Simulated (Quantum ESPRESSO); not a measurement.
# AlP (F-43m): a volume series of phonon spectra

Wanted: mode Grüneisen parameters of AlP and a free-energy fit over volumes.

What experiment has found for this phase:
- heat capacity C_P per formula unit 42 J/mol/K and bulk modulus 86 GPa near room temperature (given in “High-Throughput Prediction of Finite-Temperature Properties using the Quasi-Harmonic Approximation”, 2016, arXiv:1603.06924)

Main program and level: Quantum ESPRESSO 7.5; DFT PBE, scalar-relativistic, plane waves, GBRV ultrasoft pseudopotentials.

The database entry behind the starting cell differs from later determinations by our own check (0.1 to 0.3 % short, probably kX units), so it need not match the best structure at ambient conditions.

### 1. The starting structure

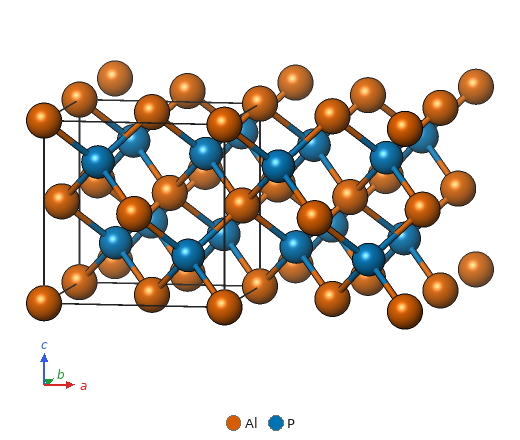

The cell as given, slightly off an axis (aluminium orange, phosphorus blue). 2×2×1 cells are drawn. This picture shows the conventional cell, with its axes. Bonds to atoms that aren't drawn are left out. Some periodic images of atoms are drawn too.

### 2. A first coarse run

Before spending time, one coarse run tells the gap and the pressure of the starting cell.

probe.in

```
 &control
    calculation='scf',
    prefix='x',
    outdir='./tmp',
    pseudo_dir='./pseudo',
    tprnfor=.true.,
    tstress=.true.,
    verbosity='high',
 /
 &system
    ibrav=0,
    nat=2,
    ntyp=2,
    ecutwfc=40.0,
    ecutrho=240.0,
    occupations='smearing',
    smearing='gaussian',
    degauss=0.01,
 /
 &electrons
    conv_thr=1.0d-07,
    mixing_beta=0.7,
    electron_maxstep=100,
 /
ATOMIC_SPECIES
 Al     26.9815  Al.upf
 P      30.9738  P.upf
CELL_PARAMETERS angstrom
     0.000000000    2.725500000    2.725500000
     2.725500000    0.000000000    2.725500000
     2.725500000    2.725500000    0.000000000
ATOMIC_POSITIONS crystal
 Al     0.000000000   0.000000000   0.000000000
 P      0.250000000   0.250000000   0.250000000
K_POINTS automatic
 6 6 6 0 0 0
```

The run is started by

```sh
$ OMP_NUM_THREADS=1 mpirun -n 8 pw.x -nk 8 -in probe.in > probe.out
```

Log:

```text
Program PWSCF v.7.5

     This program is part of the open-source Quantum ESPRESSO suite
     for quantum simulation of materials; please cite
         "P. Giannozzi et al., J. Phys.:Condens. Matter 21 395502 (2009);
         "P. Giannozzi et al., J. Phys.:Condens. Matter 29 465901 (2017);
         "P. Giannozzi et al., J. Chem. Phys. 152 154105 (2020);
     in publications or presentations arising from this work. More details at

     Message from routine setup:
     using ibrav=0 with symmetry is DISCOURAGED, use correct ibrav instead

     G-vector sticks info
     --------------------
     sticks:   dense  smooth     PW     G-vecs:    dense   smooth      PW
     Sum         871     583    187                17153     9377    1639

     Using Slab Decomposition

     bravais-lattice index     =            0
     lattice parameter (alat)  =       7.2838  a.u.
     unit-cell volume          =     273.2531 (a.u.)^3
     number of atoms/cell      =            2
     number of atomic types    =            2
     number of electrons       =         8.00
     number of Kohn-Sham states=            8
     kinetic-energy cutoff     =      40.0000  Ry
     charge density cutoff     =     240.0000  Ry
     scf convergence threshold =      1.0E-07
     mixing beta               =       0.7000
     number of iterations used =            8  plain     mixing
     Exchange-correlation=  SLA  PW   PBX  PBC
                           (   1   4   3   4   0   0   0)

     celldm(1)=   7.283834  celldm(2)=   0.000000  celldm(3)=   0.000000
     celldm(4)=   0.000000  celldm(5)=   0.000000  celldm(6)=   0.000000

     crystal axes: (cart. coord. in units of alat)
               a(1) = (   0.000000   0.707107   0.707107 )
               a(2) = (   0.707107   0.000000   0.707107 )
               a(3) = (   0.707107   0.707107   0.000000 )

     reciprocal axes: (cart. coord. in units 2 pi/alat)
               b(1) = ( -0.707107  0.707107  0.707107 )
               b(2) = (  0.707107 -0.707107  0.707107 )
               b(3) = (  0.707107  0.707107 -0.707107 )

     PseudoPot. # 1 for Al read from file:
     ./pseudo/Al.upf
     Pseudo is Ultrasoft + core correction, Zval =  3.0
     Using radial grid of  893 points,  3 beta functions with:
                l(1) =   0
                l(2) =   1
                l(3) =   2
     Q(r) pseudized with  8 coefficients,  rinner =    0.900   0.900   0.900
                                                       0.900   0.900

     PseudoPot. # 2 for P  read from file:
     ./pseudo/P.upf
     Pseudo is Ultrasoft + core correction, Zval =  5.0
     Using radial grid of  903 points,  6 beta functions with:
                l(1) =   0
                l(2) =   0
                l(3) =   1
                l(4) =   1
                l(5) =   2
                l(6) =   2
     Q(r) pseudized with  8 coefficients,  rinner =    1.300   1.300   1.300
                                                       1.300   1.300

     atomic species   valence    mass     pseudopotential
     Al                3.00    26.98150     Al( 1.00)
     P                 5.00    30.97380     P ( 1.00)

     24 Sym. Ops. (no inversion) found

                                    s                        frac. trans.

      isym =  1     identity

 cryst.   s( 1) = (     1          0          0      )
                  (     0          1          0      )
                  (     0          0          1      )

 cart.    s( 1) = (  1.0000000 -0.0000000  0.0000000 )
                  ( -0.0000000  1.0000000  0.0000000 )
                  ( -0.0000000  0.0000000  1.0000000 )

      isym =  2     180 deg rotation - cart. axis [0,0,1]

 cryst.   s( 2) = (     0          1         -1      )
                  (     1          0         -1      )
                  (     0          0         -1      )

 cart.    s( 2) = ( -1.0000000  0.0000000  0.0000000 )
                  (  0.0000000 -1.0000000  0.0000000 )
                  (  0.0000000 -0.0000000  1.0000000 )

      isym =  3     180 deg rotation - cart. axis [0,1,0]

 cryst.   s( 3) = (     0         -1          1      )
                  (     0         -1          0      )
                  (     1         -1          0      )

 cart.    s( 3) = ( -1.0000000 -0.0000000 -0.0000000 )
                  (  0.0000000  1.0000000 -0.0000000 )
                  (  0.0000000  0.0000000 -1.0000000 )

      isym =  4     180 deg rotation - cart. axis [1,0,0]

 cryst.   s( 4) = (    -1          0          0      )
                  (    -1          0          1      )
                  (    -1          1          0      )

 cart.    s( 4) = (  1.0000000  0.0000000 -0.0000000 )
                  ( -0.0000000 -1.0000000 -0.0000000 )
                  ( -0.0000000 -0.0000000 -1.0000000 )

      isym =  5     120 deg rotation - cart. axis [-1,-1,-1]

 cryst.   s( 5) = (     0          0          1      )
[...]
cart.    s( 5) = (  0.0000000  1.0000000 -0.0000000 )
[...]
isym =  6     120 deg rotation - cart. axis [-1,1,1]

 cryst.   s( 6) = (     1         -1          0      )
[...]
cart.    s( 6) = ( -0.0000000 -1.0000000 -0.0000000 )
[...]
isym =  7     120 deg rotation - cart. axis [1,1,-1]

 cryst.   s( 7) = (    -1          1          0      )
[...]
cart.    s( 7) = ( -0.0000000  1.0000000  0.0000000 )
[...]
isym =  8     120 deg rotation - cart. axis [1,-1,1]

 cryst.   s( 8) = (     0          0         -1      )
[...]
cart.    s( 8) = (  0.0000000 -1.0000000  0.0000000 )
[...]
isym =  9     120 deg rotation - cart. axis [1,1,1]

 cryst.   s( 9) = (     0          1          0      )
[...]
cart.    s( 9) = ( -0.0000000  0.0000000  1.0000000 )
[...]
isym = 10     120 deg rotation - cart. axis [-1,1,-1]

 cryst.   s(10) = (    -1          0          1      )
[...]
cart.    s(10) = (  0.0000000 -0.0000000  1.0000000 )
[...]
isym = 11     120 deg rotation - cart. axis [1,-1,-1]

 cryst.   s(11) = (     1          0         -1      )
[...]
cart.    s(11) = (  0.0000000  0.0000000 -1.0000000 )
[...]
isym = 12     120 deg rotation - cart. axis [-1,-1,1]

 cryst.   s(12) = (     0         -1          0      )
[...]
cart.    s(12) = ( -0.0000000 -0.0000000 -1.0000000 )
[...]
occupation numbers
     1.0000   1.0000   1.0000   1.0000   0.0000   0.0000   0.0000   0.0000

          k = 0.1179 0.1179-0.1179 (  1173 PWs)   bands (ev):

    -6.1875   3.1831   4.8194   4.8194   8.6880  10.0465  10.0465  10.7297

     occupation numbers
     1.0000   1.0000   1.0000   1.0000   0.0000   0.0000   0.0000   0.0000

          k = 0.2357 0.2357-0.2357 (  1167 PWs)   bands (ev):

    -5.3902   0.6971   4.4415   4.4415   8.1135  10.1032  10.1032  13.0088

     occupation numbers
     1.0000   1.0000   1.0000   1.0000   0.0000   0.0000   0.0000   0.0000

          k =-0.3536-0.3536 0.3536 (  1170 PWs)   bands (ev):

    -4.7948  -0.5084   4.2893   4.2893   7.8761   9.8759   9.8759  13.3478

     occupation numbers
     1.0000   1.0000   1.0000   1.0000   0.0000   0.0000   0.0000   0.0000

          k = 0.2357 0.0000-0.0000 (  1171 PWs)   bands (ev):

    -6.0844   3.3652   4.3091   4.3091   8.6395   9.7583  10.9178  10.9178

     occupation numbers
     1.0000   1.0000   1.0000   1.0000   0.0000   0.0000   0.0000   0.0000

          k = 0.3536 0.1179-0.1179 (  1164 PWs)   bands (ev):

    -5.4383   1.4398   3.7154   3.8750   8.4569  10.0214  10.8444  11.4764

     occupation numbers
     1.0000   1.0000   1.0000   1.0000   0.0000   0.0000   0.0000   0.0000

          k =-0.2357-0.4714 0.4714 (  1165 PWs)   bands (ev):

    -4.6742  -0.1499   3.0450   3.8486   8.3794  10.1477  10.9955  12.4698

     occupation numbers
     1.0000   1.0000   1.0000   1.0000   0.0000   0.0000   0.0000   0.0000

          k =-0.1179-0.3536 0.3536 (  1166 PWs)   bands (ev):

    -4.8894   0.2514   2.8167   4.2293   8.8016  10.1868  10.7072  12.7944

     occupation numbers
     1.0000   1.0000   1.0000   1.0000   0.0000   0.0000   0.0000   0.0000

          k = 0.0000-0.2357 0.2357 (  1175 PWs)   bands (ev):

[...]
occupation numbers
[...]
k = 0.4714 0.0000-0.0000 (  1174 PWs)   bands (ev):

[...]
occupation numbers
[...]
k =-0.1179-0.5893 0.5893 (  1169 PWs)   bands (ev):

[...]
occupation numbers
[...]
k =-0.0000-0.4714 0.4714 (  1141 PWs)   bands (ev):

[...]
occupation numbers
[...]
k =-0.7071 0.0000 0.0000 (  1162 PWs)   bands (ev):

    -4.1241  -0.2805   2.9333   2.9333   6.6358   7.5228  16.1326  16.1328

     occupation numbers
     1.0000   1.0000   1.0000   1.0000   0.0000   0.0000   0.0000   0.0000

          k =-0.2357-0.4714 0.7071 (  1173 PWs)   bands (ev):

    -4.7579   0.6141   2.3621   3.4539   8.9204   9.8952  10.5644  13.2822

     occupation numbers
     1.0000   1.0000   1.0000   1.0000   0.0000   0.0000   0.0000   0.0000

          k =-0.1179-0.3536 0.5893 (  1164 PWs)   bands (ev):

    -4.2900   0.0367   1.9072   3.0579   9.1177  10.0325  11.9458  12.7177

     occupation numbers
     1.0000   1.0000   1.0000   1.0000   0.0000   0.0000   0.0000   0.0000

          k =-0.7071 0.2357 0.0000 (  1166 PWs)   bands (ev):

    -4.0857  -0.0132   2.1274   2.3644   8.3838   9.3688  12.7228  13.0543

     occupation numbers
     1.0000   1.0000   1.0000   1.0000   0.0000   0.0000   0.0000   0.0000

     the Fermi energy is     6.0080 ev

!    total energy              =     -22.31649438 Ry
     estimated scf accuracy    <       0.00000002 Ry
     smearing contrib. (-TS)   =      -0.00000000 Ry
     internal energy E=F+TS    =     -22.31649438 Ry

     The total energy is F=E-TS. E is the sum of the following terms:
     one-electron contribution =       3.55729694 Ry
     hartree contribution      =       1.85060303 Ry
     xc contribution           =     -10.25568383 Ry
     ewald contribution        =     -17.46871052 Ry

     convergence has been achieved in   6 iterations

     Forces acting on atoms (cartesian axes, Ry/au):

     atom    1 type  1   force =     0.00000000    0.00000000    0.00000000
     atom    2 type  2   force =    -0.00000000   -0.00000000   -0.00000000
     The non-local contrib.  to forces
     atom    1 type  1   force =    -0.00000000   -0.00000000    0.00000000
     atom    2 type  2   force =     0.00000000    0.00000000    0.00000000
     The ionic contribution  to forces
     atom    1 type  1   force =     0.00000000    0.00000000    0.00000000
     atom    2 type  2   force =    -0.00000000    0.00000000   -0.00000000
     The local contribution  to forces
     atom    1 type  1   force =     0.00000000   -0.00000000   -0.00000000
     atom    2 type  2   force =     0.00000000    0.00000000    0.00000000
     The core correction contribution to forces
     atom    1 type  1   force =     0.00000000    0.00000000    0.00000000
     atom    2 type  2   force =     0.00000000    0.00000000    0.00000000
     The Hubbard contrib.    to forces
     atom    1 type  1   force =     0.00000000    0.00000000    0.00000000
     atom    2 type  2   force =     0.00000000    0.00000000    0.00000000
     The SCF correction term to forces
     atom    1 type  1   force =     0.00000000   -0.00000000    0.00000000
     atom    2 type  2   force =    -0.00000000    0.00000000    0.00000000

     Total force =     0.000000     Total SCF correction =     0.000000

     Computing stress (Cartesian axis) and pressure

          total   stress  (Ry/bohr**3)                   (kbar)     P=       26.52
   0.00018026   0.00000000   0.00000000           26.52        0.00        0.00
  -0.00000000   0.00018026   0.00000000           -0.00       26.52        0.00
   0.00000000   0.00000000   0.00018026            0.00        0.00       26.52

     kinetic stress (kbar)   2417.49      0.00      0.00
                                0.00   2417.49      0.00
                                0.00      0.00   2417.49

     local   stress (kbar)   -767.57      0.00      0.00
                                0.00   -767.57      0.00
                                0.00      0.00   -767.57

     nonloc. stress (kbar)   2190.16     -0.00     -0.00
                               -0.00   2190.16      0.00
                               -0.00      0.00   2190.16

     hartree stress (kbar)    332.09     -0.00     -0.00
                               -0.00    332.09      0.00
                               -0.00      0.00    332.09

     exc-cor stress (kbar)   1725.08     -0.00      0.00
                               -0.00   1725.08      0.00
                                0.00      0.00   1725.08

     corecor stress (kbar)  -2735.98     -0.00      0.00
                               -0.00  -2735.98      0.00
                                0.00      0.00  -2735.98

     ewald   stress (kbar)  -3134.74      0.00      0.00
                                0.00  -3134.74      0.00
                                0.00      0.00  -3134.74

     hubbard stress (kbar)      0.00      0.00      0.00
                                0.00      0.00      0.00
                                0.00      0.00      0.00

     DFT-D   stress (kbar)      0.00      0.00      0.00
[...]
XDM     stress (kbar)      0.00      0.00      0.00
[...]
dft-nl  stress (kbar)      0.00      0.00      0.00
                                0.00      0.00      0.00
                                0.00      0.00      0.00

     TS-vdW  stress (kbar)      0.00      0.00      0.00
                                0.00      0.00      0.00
                                0.00      0.00      0.00

     MDB     stress (kbar)      0.00      0.00      0.00
                                0.00      0.00      0.00
                                0.00      0.00      0.00

     3D-RISM stress (kbar)      0.00      0.00      0.00
                                0.00      0.00      0.00
                                0.00      0.00      0.00

     Writing all to output data dir ./tmp/x.save/ :
     XML data file, charge density, pseudopotentials, collected wavefunctions

   JOB DONE.
```

Wall time 1.4 s (8 MPI ranks of Arm Neoverse V2, shared host).

Numbers from this step:

* volume per atom: 20.25 Å³
* pressure: 2.652 GPa
* gap on the k-mesh: 1.569 eV

The start is under 2.7 GPa at this level and looks like an insulator or semiconductor on this mesh.

(Continued in part 2 of 8.)

[Logs are printed without paths, hosts, clocks, repeated set-up lines and the standing remarks that a program may print on its own settings, such as how far it seeks lower states.]

[Hosts, paths, dates, database ids (printed as entryN), source tags and the programs' standing remarks are cut or masked in the printed files.]

[A step with changed settings may run another functional than the one named; its input shows which.]

[Of the runs on displaced cells, only some may be shown.]
